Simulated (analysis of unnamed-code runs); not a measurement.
# Formation energy of O_i in Al₂O₃

An O interstitial, placed in a void with 8 neighbours (O_i) in Al₂O₃ (R3̄c), in a supercell of 80 atoms, by PBEsol in GPAW. Zero on the horizontal axis is the valence edge.

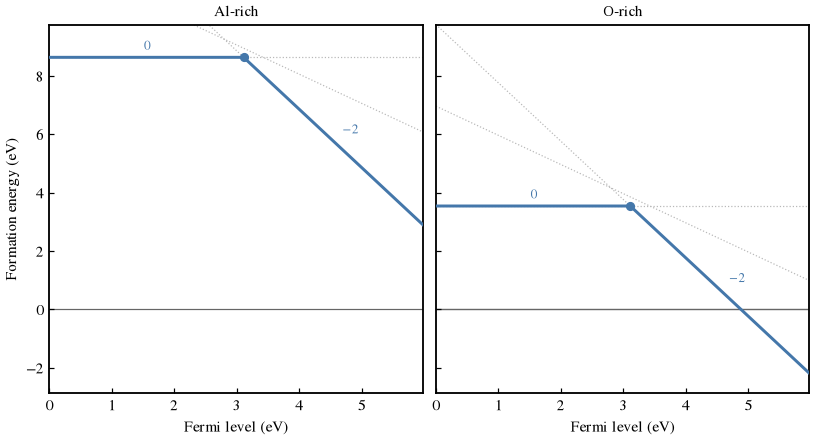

From the valence edge to the conduction edge the lowest charge state goes 0 → −2. The transition level is ε(0/−2) = 3.11 eV, counted from the valence edge. −1 is never the lowest state: the defect goes from 0 straight to −2, which is called negative-U behaviour. Going from Al-rich to O-rich conditions lowers all formation energies by 5.10 eV and leaves the transition levels where they are. Dotted lines continue the other charge states. Under O-rich conditions the energy falls below zero for some positions of the Fermi level, where the crystal would take up the defect by itself. Compounds other than the host aren't considered in these limits. Charge states from 0 to −2 were run. Only this site was run; in some charge states another one may be lower. The corrections for finite cell size reach 0.48 eV. The gap of 5.98 eV is that of PBEsol, which is as a rule too small; with a hybrid functional levels can move by an eV or more too.

Values given without a source come from calculations.

Wall times in the study that this comes from, which may hold more runs than are used here (PBEsol, Al32O49, 81 atoms), all on 4 MPI ranks of Arm Neoverse V1, shared host:

| program | run | charge | cutoff | wall time |
| --- | --- | --- | --- | --- |
| Quantum ESPRESSO's pw.x and pp.x | relaxation of atoms and post-processing | -2 | 544.2 eV | 65 min |
